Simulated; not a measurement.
# TiNH₂ (doublet): PBE, BLYP, r2SCAN, PBE0, B3LYP over vertical spin and charge gaps and displaced geometries, def2-SVP, part 2 of 3

Gaussian basis; def2-SVP, all electrons in the functionals. Earlier steps stand in the parts before.

## (15) r2SCAN, displaced geometry v1

File in.yaml:

```yaml
crystal:
  periodic: [false, false, false]
  atoms:
    - {symbol: Ti, position_ang: [0.000317, 0.003226, 0.492295]}
    - {symbol: N, position_ang: [-0.000516, -0.006367, -1.393700]}
    - {symbol: H, position_ang: [0.047448, 0.821819, -2.092760]}
    - {symbol: H, position_ang: [-0.055329, -0.886540, -1.918954]}
basis:
  gaussian: {orbitals: def2-SVP}
magnetization: {spin_polarized: true, initial_magnetization: 1}
hamiltonian: {xc: {name: r2SCAN}}
output: {forces: true}
```

Started as:

```
$ dft run in.yaml --threads 1 --pin off --events-out ev --progress --plain --max-ram 2393MiB
```

Log:

```text
Functional definition: r2SCAN
  name "r2SCAN"
  cite "Furness, Kaplan, Ning, Perdew & Sun, J. Phys. Chem. Lett. 11, 8208 (2020) doi:10.1021/acs.jpclett.0c02405"
  cite "Furness, Kaplan, Ning, Perdew & Sun, J. Phys. Chem. Lett. 11, 9248 (2020) doi:10.1021/acs.jpclett.0c03077"
  parent r2scan
  parameter k0 = 0.174
  parameter k1 = 0.065
  parameter a1 = 4.9479
  exchange = r2scan_x(k0 = k0, k1 = k1, a1 = a1)
  correlation = r2scan_c
668 factors; their error is unknown
mean field evaluation 1: about -24614.6555 eV, gradient 4.8e1 eV
mean field evaluation 2: about -24562.0623 eV, gradient 9.3e1 eV
mean field evaluation 4: about -24627.7450 eV, gradient 1.7e1 eV
mean field evaluation 8: about -24629.5472 eV, gradient 9.0e-1 eV
mean field evaluation 16: about -24629.5887 eV, gradient 1.8e-1 eV
mean field evaluation 32: about -24629.5900 eV, gradient 3.2e-3 eV
mean field evaluation 64: about -24629.5888 eV, gradient 2.6e-1 eV
mean field evaluation 96: about -24629.5900 eV, gradient 9.3e-1 eV
mean field evaluation 128: about -24629.4692 eV, gradient 8.9e-1 eV
mean field evaluation 160: about -24629.5747 eV, gradient 4.5e-3 eV
mean field -24629.59005077 eV, -905.1207398300 hartree, gradient 1.8e-8 eV, S^2 1.411674; 10 other end points of the search recorded, 0 dependent functions left out
the calculation of the forces begins
reference -24629.59009375 eV, -905.1207414097 hartree; 16, 15 occupied and 39, 40 virtual orbitals, 668 factors
Total energy: -24629.59009375 eV, -905.1207414097 hartree
Atom 0 at     0.000317     0.003226     0.492295 Å, force     0.002111     0.031836    -0.569892 eV/Å
Atom 1 at    -0.000516    -0.006367    -1.393700 Å, force     0.091517     1.603273    -0.887602 eV/Å
Atom 2 at     0.047448     0.821819    -2.092760 Å, force    -0.104509    -1.807434     1.475889 eV/Å
Atom 3 at    -0.055329    -0.886540    -1.918954 Å, force     0.010882     0.172325    -0.018394 eV/Å
Dipole moment:    -0.003894    -0.060375    -0.128525 e Å
```

It took 1.7 min on 1 thread of Arm Neoverse V2, shared host.

From the report: ⟨S²⟩ of the determinant 1.412 (pure doublet: 0.75). The determinant is far from a pure spin state, so its energy mixes those of several spin states (harmless only where they are near-degenerate, as at dissociation).

From charge 0, doublet: +0.083 eV.

## (16) r2SCAN, displaced geometry v2

File in.yaml:

```yaml
crystal:
  periodic: [false, false, false]
  atoms:
    - {symbol: Ti, position_ang: [0.037619, -0.000147, 0.485687]}
    - {symbol: N, position_ang: [-0.127255, 0.014777, -1.377561]}
    - {symbol: H, position_ang: [-0.050634, 0.751229, -2.042188]}
    - {symbol: H, position_ang: [0.032474, -0.949586, -1.879970]}
basis:
  gaussian: {orbitals: def2-SVP}
magnetization: {spin_polarized: true, initial_magnetization: 1}
hamiltonian: {xc: {name: r2SCAN}}
```

Same command.

Log, cut to the lines that bear on the results:

```text
Functional definition: r2SCAN
  name "r2SCAN"
  cite "Furness, Kaplan, Ning, Perdew & Sun, J. Phys. Chem. Lett. 11, 8208 (2020) doi:10.1021/acs.jpclett.0c02405"
  cite "Furness, Kaplan, Ning, Perdew & Sun, J. Phys. Chem. Lett. 11, 9248 (2020) doi:10.1021/acs.jpclett.0c03077"
  parent r2scan
[...]
668 factors; their error is unknown
[...]
mean field -24629.54775155 eV, -905.1191853623 hartree, gradient 7.2e-6 eV, S^2 1.387705; 10 other end points of the search recorded, 0 dependent functions left out
reference -24629.54779476 eV, -905.1191869505 hartree; 16, 15 occupied and 39, 40 virtual orbitals, 668 factors
Total energy: -24629.54779476 eV, -905.1191869505 hartree
```

Run time: 83 s. Hardware: 1 thread of Arm Neoverse V2, shared host.

From the report: ⟨S²⟩ of the determinant 1.388 (pure doublet: 0.75). The determinant is far from a pure spin state, so its energy mixes those of several spin states (harmless only where they are near-degenerate, as at dissociation).

From charge 0, doublet: +0.125 eV.

## (17) PBE0, charge 0, doublet

File in.yaml:

```yaml
crystal:
  periodic: [false, false, false]
  atoms:
    - {symbol: Ti, position_ang: [0.000000, 0.000058, 0.488624]}
    - {symbol: N, position_ang: [0.000000, 0.006608, -1.386218]}
    - {symbol: H, position_ang: [0.000000, 0.775484, -2.042665]}
    - {symbol: H, position_ang: [0.000000, -0.870061, -1.898661]}
basis:
  gaussian: {orbitals: def2-SVP}
magnetization: {spin_polarized: true, initial_magnetization: 1}
hamiltonian: {xc: {name: PBE0}}
output: {orbitals: {seedname: orbitals}}
```

The command is unchanged.

Log, cut to the lines that bear on the results:

```text
Functional definition: PBE0
  name "PBE0"
  cite "Adamo & Barone, J. Chem. Phys. 110, 6158 (1999) doi:10.1063/1.478522"
  cite "Perdew, Burke & Ernzerhof, Phys. Rev. Lett. 77, 3865 (1996) doi:10.1103/PhysRevLett.77.3865"
  parent pbe
[...]
597 factors; integrals over basis functions are off by at most 1.4e-3 eV
[...]
mean field -24624.15183084 eV, -904.9208889338 hartree, gradient 6.8e-6 eV, S^2 1.308288; 10 other end points of the search recorded, 0 dependent functions left out
reference -24624.15187340 eV, -904.9208904980 hartree; 16, 15 occupied and 39, 40 virtual orbitals, 597 factors
Total energy: -24624.15187340 eV, -904.9208904980 hartree
```

It took 36 s on 1 thread of Arm Neoverse V2, shared host.

From the report: ⟨S²⟩ of the determinant 1.308 (pure doublet: 0.75). The determinant is far from a pure spin state, so its energy mixes those of several spin states (harmless only where they are near-degenerate, as at dissociation).

The fields below are evaluated on a grid from the run's orbitals.

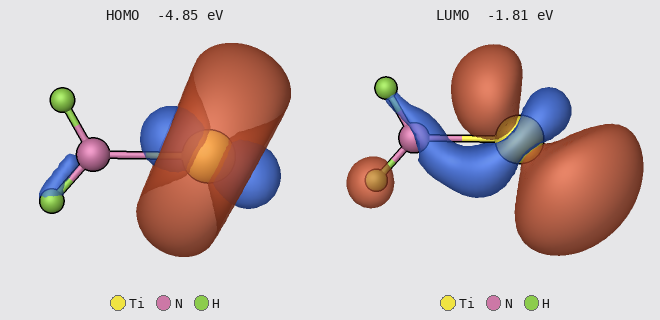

PBE0/def2-SVP orbitals (alpha spin) near the gap, drawn at the value that encloses 70 % of each; the two colours are the two signs.

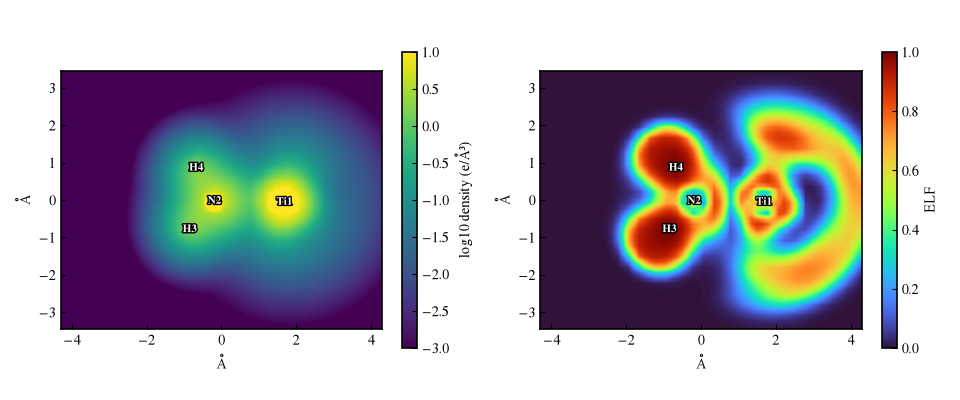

Density (left) and ELF (right) in a plane through or near 4 of the atoms.

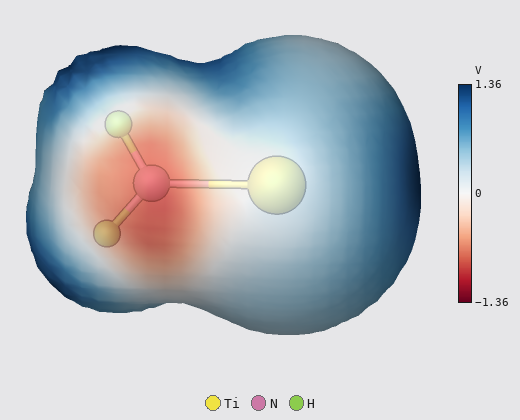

The potential that a unit positive charge feels on the 0.002 e/bohr³ surface, from -0.85 V near N2 to 1.36 V near Ti1.

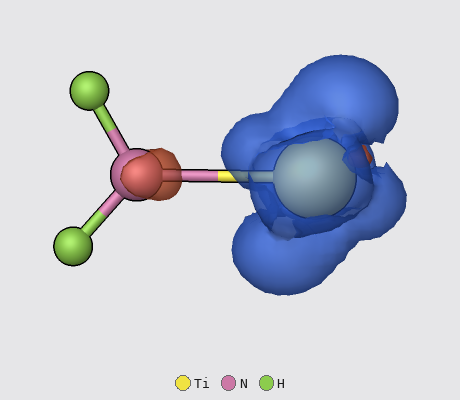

Spin density at ±0.07 e/Å³ (alpha excess blue, beta excess red).

## (18) PBE0, charge 0, quartet

Edit in.yaml of step 17 so:

```diff
@@ -9,4 +9,4 @@
   gaussian: {orbitals: def2-SVP}
-magnetization: {spin_polarized: true, initial_magnetization: 1}
+magnetization: {spin_polarized: true, initial_magnetization: 3}
 hamiltonian: {xc: {name: PBE0}}
-output: {orbitals: {seedname: orbitals}}
+output: {forces: true, orbitals: {seedname: orbitals}}
```

The command is unchanged.

Log:

```text
Functional definition: PBE0
  name "PBE0"
  cite "Adamo & Barone, J. Chem. Phys. 110, 6158 (1999) doi:10.1063/1.478522"
  cite "Perdew, Burke & Ernzerhof, Phys. Rev. Lett. 77, 3865 (1996) doi:10.1103/PhysRevLett.77.3865"
  parent pbe
  parameter a = 0.25
  parameter kappa = 0.804
  parameter beta = 0.06672455060314922
  exchange = (1 - a)*pbe_x(kappa = kappa, mu = beta*pi^2/3) + a*exact_x
  correlation = pbe_c(beta = beta)
597 factors; integrals over basis functions are off by at most 1.4e-3 eV
mean field evaluation 1: about -24616.8478 eV, gradient 4.1e1 eV
mean field evaluation 2: about -24590.8040 eV, gradient 7.5e1 eV
mean field evaluation 4: about -24624.1917 eV, gradient 4.9e0 eV
mean field evaluation 8: about -24624.4825 eV, gradient 2.2e-1 eV
mean field evaluation 16: about -24624.4837 eV, gradient 2.2e-3 eV
mean field evaluation 32: about -24624.4837 eV, gradient 1.1e-5 eV
mean field -24624.48374894 eV, -904.9330866988 hartree, gradient 6.8e-9 eV, S^2 3.758157; 3 other end points of the search recorded, 0 dependent functions left out
the calculation of the forces begins
reference -24624.48379514 eV, -904.9330883968 hartree; 17, 14 occupied and 38, 41 virtual orbitals, 597 factors
Total energy: -24624.48379514 eV, -904.9330883968 hartree
Atom 0 at     0.000000     0.000058     0.488624 Å, force    -0.000000     0.062981     0.678767 eV/Å
Atom 1 at     0.000000     0.006608    -1.386218 Å, force     0.000000    -0.149348    -0.021776 eV/Å
Atom 2 at     0.000000     0.775484    -2.042665 Å, force    -0.000000     0.228682    -0.322463 eV/Å
Atom 3 at     0.000000    -0.870061    -1.898661 Å, force     0.000000    -0.142314    -0.334528 eV/Å
Dipole moment:    -0.000000    -0.018427     0.074836 e Å
```

Run time: 13 s. Hardware: 1 thread of Arm Neoverse V2, shared host.

From the report: ⟨S²⟩ of the determinant 3.758 (pure quartet: 3.75).

From charge 0, doublet: -0.332 eV.

## (19) PBE0, charge 1, singlet

Edit in.yaml of step 18 so:

```diff
@@ -9,4 +9,5 @@
   gaussian: {orbitals: def2-SVP}
-magnetization: {spin_polarized: true, initial_magnetization: 3}
+total_charge: 1
+magnetization: {spin_polarized: true, initial_magnetization: 0}
 hamiltonian: {xc: {name: PBE0}}
-output: {forces: true, orbitals: {seedname: orbitals}}
+output: {orbitals: {seedname: orbitals}}
```

Same command.

Log, cut to the lines that bear on the results:

```text
Functional definition: PBE0
  name "PBE0"
  cite "Adamo & Barone, J. Chem. Phys. 110, 6158 (1999) doi:10.1063/1.478522"
  cite "Perdew, Burke & Ernzerhof, Phys. Rev. Lett. 77, 3865 (1996) doi:10.1103/PhysRevLett.77.3865"
  parent pbe
[...]
597 factors; integrals over basis functions are off by at most 1.4e-3 eV
[...]
mean field -24618.05159457 eV, -904.6967093857 hartree, gradient 2.7e-6 eV, S^2 0.996583; 6 other end points of the search recorded, 0 dependent functions left out
reference -24618.05163403 eV, -904.6967108358 hartree; 15, 15 occupied and 40, 40 virtual orbitals, 597 factors
Total energy: -24618.05163403 eV, -904.6967108358 hartree
```

Run time: 15 s. Hardware: 1 thread of Arm Neoverse V2, shared host.

From the report: ⟨S²⟩ of the determinant 0.997 (pure singlet: 0.00). The determinant is far from a pure spin state, so its energy mixes those of several spin states (harmless only where they are near-degenerate, as at dissociation).

From charge 0, doublet: +6.100 eV.

## (20) PBE0, charge 1, triplet

Edit in.yaml of step 19 so:

```diff
@@ -10,4 +10,4 @@
 total_charge: 1
-magnetization: {spin_polarized: true, initial_magnetization: 0}
+magnetization: {spin_polarized: true, initial_magnetization: 2}
 hamiltonian: {xc: {name: PBE0}}
-output: {orbitals: {seedname: orbitals}}
+output: {forces: true, orbitals: {seedname: orbitals}}
```

Same command.

Log:

```text
Functional definition: PBE0
  name "PBE0"
  cite "Adamo & Barone, J. Chem. Phys. 110, 6158 (1999) doi:10.1063/1.478522"
  cite "Perdew, Burke & Ernzerhof, Phys. Rev. Lett. 77, 3865 (1996) doi:10.1103/PhysRevLett.77.3865"
  parent pbe
  parameter a = 0.25
  parameter kappa = 0.804
  parameter beta = 0.06672455060314922
  exchange = (1 - a)*pbe_x(kappa = kappa, mu = beta*pi^2/3) + a*exact_x
  correlation = pbe_c(beta = beta)
597 factors; integrals over basis functions are off by at most 1.4e-3 eV
mean field evaluation 1: about -24597.8585 eV, gradient 6.8e1 eV
mean field evaluation 2: about -24436.6868 eV, gradient 1.3e2 eV
mean field evaluation 4: about -24614.8051 eV, gradient 2.5e1 eV
mean field evaluation 8: about -24618.4838 eV, gradient 7.9e-1 eV
mean field evaluation 16: about -24618.4914 eV, gradient 3.9e-2 eV
mean field evaluation 32: about -24618.4982 eV, gradient 3.2e-1 eV
mean field evaluation 64: about -24618.5106 eV, gradient 5.1e-2 eV
mean field -24618.52142083 eV, -904.7139751822 hartree, gradient 1.8e-8 eV, S^2 2.019510; 5 other end points of the search recorded, 0 dependent functions left out
the calculation of the forces begins
reference -24618.52146327 eV, -904.7139767419 hartree; 16, 14 occupied and 39, 41 virtual orbitals, 597 factors
Total energy: -24618.52146327 eV, -904.7139767419 hartree
Atom 0 at     0.000000     0.000058     0.488624 Å, force     0.000000     0.069226    -0.450511 eV/Å
Atom 1 at     0.000000     0.006608    -1.386218 Å, force    -0.000000    -0.150824     1.147688 eV/Å
Atom 2 at     0.000000     0.775484    -2.042665 Å, force    -0.000000     0.301275    -0.346120 eV/Å
Atom 3 at     0.000000    -0.870061    -1.898661 Å, force     0.000000    -0.219677    -0.351056 eV/Å
Dipole moment:    -0.000000    -0.003076     0.789585 e Å
```

It took 24 s on 1 thread of Arm Neoverse V2, shared host.

From the report: ⟨S²⟩ of the determinant 2.020 (pure triplet: 2.00).

From charge 0, doublet: +5.630 eV.

Orbitals, density, ELF and potential are computed afterwards from the orbital file.

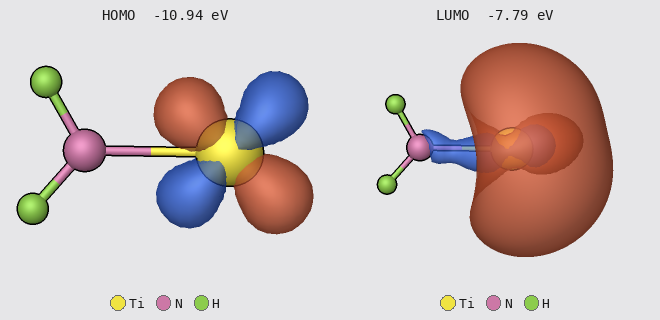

Frontier orbitals at PBE0/def2-SVP (alpha spin); each surface holds 70 % of the orbital's density, blue and red mark the sign.

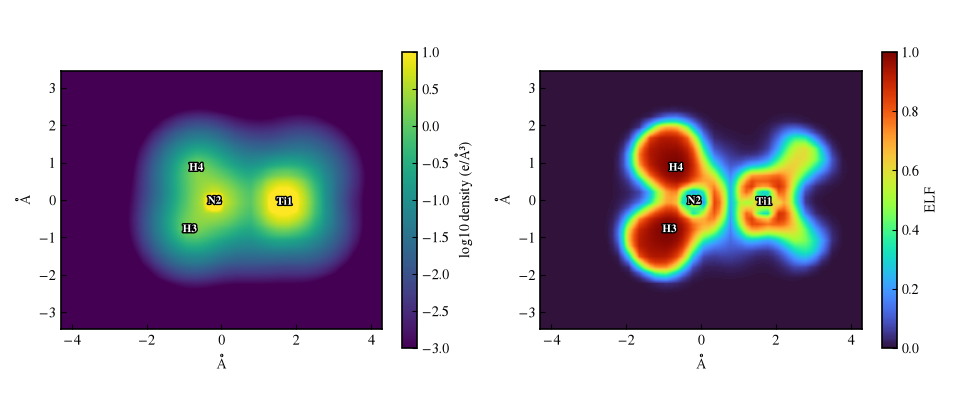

Density (left) and ELF (right) in a plane through or near 4 of the atoms.

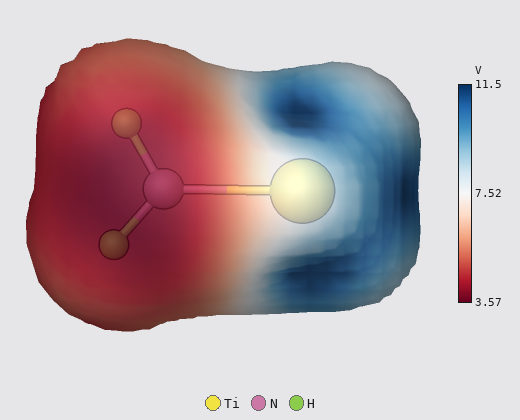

The potential that a unit positive charge feels on the 0.002 e/bohr³ surface, from 3.57 V near N2 to 11.47 V near Ti1.

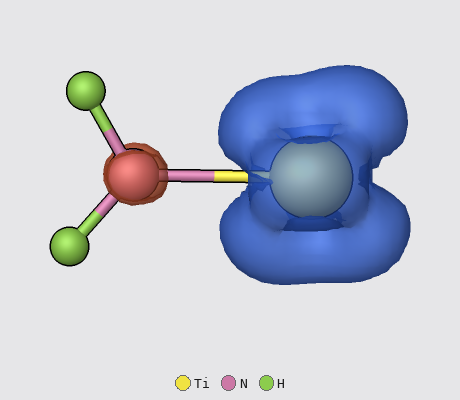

Spin density at ±0.09 e/Å³ (alpha excess blue, beta excess red).

## (21) PBE0, displaced geometry v1

File in.yaml:

```yaml
crystal:
  periodic: [false, false, false]
  atoms:
    - {symbol: Ti, position_ang: [0.000317, 0.003226, 0.492295]}
    - {symbol: N, position_ang: [-0.000516, -0.006367, -1.393700]}
    - {symbol: H, position_ang: [0.047448, 0.821819, -2.092760]}
    - {symbol: H, position_ang: [-0.055329, -0.886540, -1.918954]}
basis:
  gaussian: {orbitals: def2-SVP}
magnetization: {spin_polarized: true, initial_magnetization: 1}
hamiltonian: {xc: {name: PBE0}}
output: {forces: true, orbitals: {seedname: orbitals}}
```

Same command.

Log:

```text
Functional definition: PBE0
  name "PBE0"
  cite "Adamo & Barone, J. Chem. Phys. 110, 6158 (1999) doi:10.1063/1.478522"
  cite "Perdew, Burke & Ernzerhof, Phys. Rev. Lett. 77, 3865 (1996) doi:10.1103/PhysRevLett.77.3865"
  parent pbe
  parameter a = 0.25
  parameter kappa = 0.804
  parameter beta = 0.06672455060314922
  exchange = (1 - a)*pbe_x(kappa = kappa, mu = beta*pi^2/3) + a*exact_x
  correlation = pbe_c(beta = beta)
597 factors; integrals over basis functions are off by at most 1.4e-3 eV
mean field evaluation 1: about -24616.1304 eV, gradient 4.1e1 eV
mean field evaluation 2: about -24557.6088 eV, gradient 1.0e2 eV
mean field evaluation 4: about -24622.8579 eV, gradient 8.9e0 eV
mean field evaluation 8: about -24623.5080 eV, gradient 6.4e-1 eV
mean field evaluation 16: about -24623.9222 eV, gradient 5.7e-1 eV
mean field evaluation 32: about -24624.0429 eV, gradient 4.9e-6 eV
mean field evaluation 64: about -24624.0361 eV, gradient 3.1e-1 eV
mean field evaluation 96: about -24624.0590 eV, gradient 1.8e-2 eV
mean field evaluation 128: about -24624.0557 eV, gradient 5.1e-2 eV
mean field evaluation 160: about -24624.0595 eV, gradient 1.6e-2 eV
mean field evaluation 192: about -24624.0331 eV, gradient 7.1e-1 eV
mean field evaluation 224: about -24624.0559 eV, gradient 1.4e-2 eV
mean field -24624.05832893 eV, -904.9174528020 hartree, gradient 7.1e-10 eV, S^2 1.337010; 16 other end points of the search recorded, 0 dependent functions left out
the calculation of the forces begins
reference -24624.05837197 eV, -904.9174543838 hartree; 16, 15 occupied and 39, 40 virtual orbitals, 597 factors
Total energy: -24624.05837197 eV, -904.9174543838 hartree
Atom 0 at     0.000317     0.003226     0.492295 Å, force     0.000244    -0.003549    -0.558105 eV/Å
Atom 1 at    -0.000516    -0.006367    -1.393700 Å, force     0.096664     1.712186    -1.019344 eV/Å
Atom 2 at     0.047448     0.821819    -2.092760 Å, force    -0.111549    -1.935457     1.534193 eV/Å
Atom 3 at    -0.055329    -0.886540    -1.918954 Å, force     0.014641     0.226819     0.043256 eV/Å
Dipole moment:    -0.002754    -0.032693    -0.094696 e Å
```

Run time: 73 s. Hardware: 1 thread of Arm Neoverse V2, shared host.

From the report: ⟨S²⟩ of the determinant 1.337 (pure doublet: 0.75). The determinant is far from a pure spin state, so its energy mixes those of several spin states (harmless only where they are near-degenerate, as at dissociation).

From charge 0, doublet: +0.094 eV.

## (22) PBE0, displaced geometry v2

File in.yaml:

```yaml
crystal:
  periodic: [false, false, false]
  atoms:
    - {symbol: Ti, position_ang: [0.037619, -0.000147, 0.485687]}
    - {symbol: N, position_ang: [-0.127255, 0.014777, -1.377561]}
    - {symbol: H, position_ang: [-0.050634, 0.751229, -2.042188]}
    - {symbol: H, position_ang: [0.032474, -0.949586, -1.879970]}
basis:
  gaussian: {orbitals: def2-SVP}
magnetization: {spin_polarized: true, initial_magnetization: 1}
hamiltonian: {xc: {name: PBE0}}
output: {orbitals: {seedname: orbitals}}
```

Launched as before.

Log, cut to the lines that bear on the results:

```text
Functional definition: PBE0
  name "PBE0"
  cite "Adamo & Barone, J. Chem. Phys. 110, 6158 (1999) doi:10.1063/1.478522"
  cite "Perdew, Burke & Ernzerhof, Phys. Rev. Lett. 77, 3865 (1996) doi:10.1103/PhysRevLett.77.3865"
  parent pbe
[...]
597 factors; integrals over basis functions are off by at most 1.3e-3 eV
[...]
mean field -24624.01989154 eV, -904.9160402541 hartree, gradient 7.2e-6 eV, S^2 1.303633; 8 other end points of the search recorded, 0 dependent functions left out
reference -24624.01993427 eV, -904.9160418244 hartree; 16, 15 occupied and 39, 40 virtual orbitals, 597 factors
Total energy: -24624.01993427 eV, -904.9160418244 hartree
```

It took 59 s on 1 thread of Arm Neoverse V2, shared host.

From the report: ⟨S²⟩ of the determinant 1.304 (pure doublet: 0.75). The determinant is far from a pure spin state, so its energy mixes those of several spin states (harmless only where they are near-degenerate, as at dissociation).

From charge 0, doublet: +0.132 eV.

The fields below are evaluated on a grid from the run's orbitals.

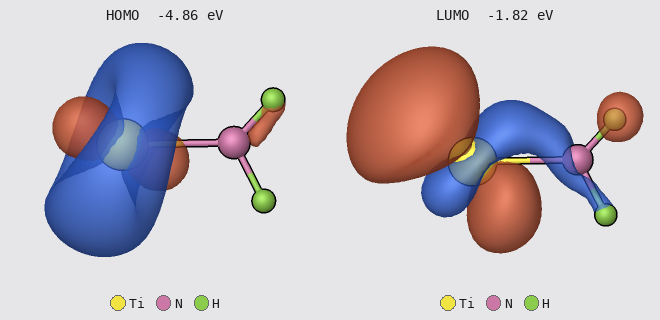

PBE0/def2-SVP orbitals (alpha spin) near the gap, drawn at the value that encloses 70 % of each; the two colours are the two signs.

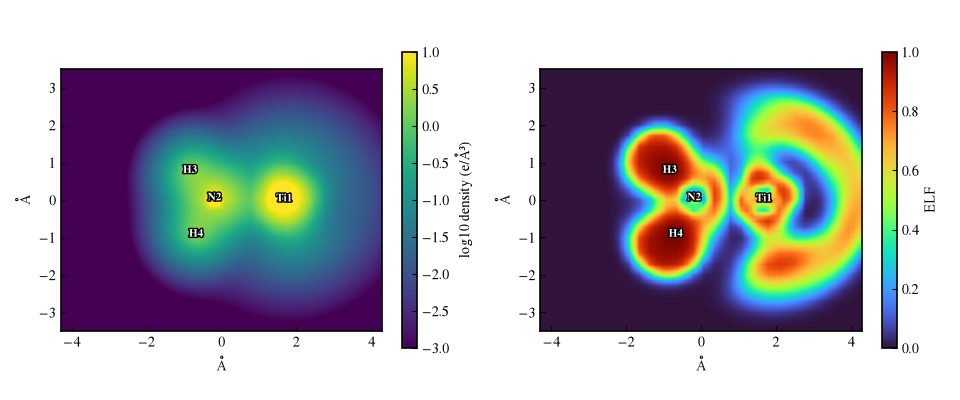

Density (left) and ELF (right) in a plane through or near 4 of the atoms.

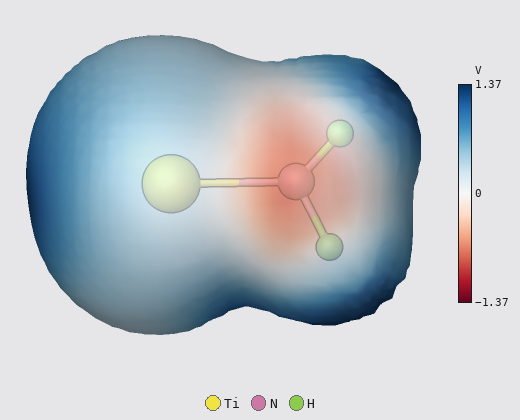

The potential that a unit positive charge feels on the 0.002 e/bohr³ surface, from -1.06 V near N2 to 1.37 V near H4.

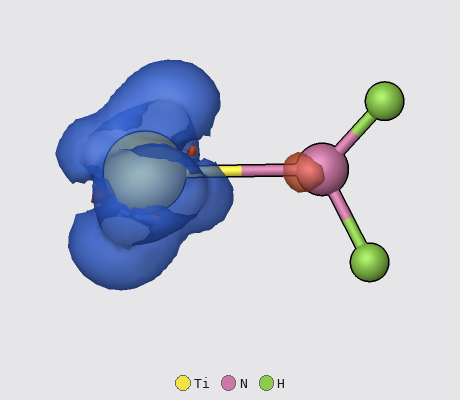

Spin density at ±0.09 e/Å³ (alpha excess blue, beta excess red).

(Part 2 of 3 ends here.)
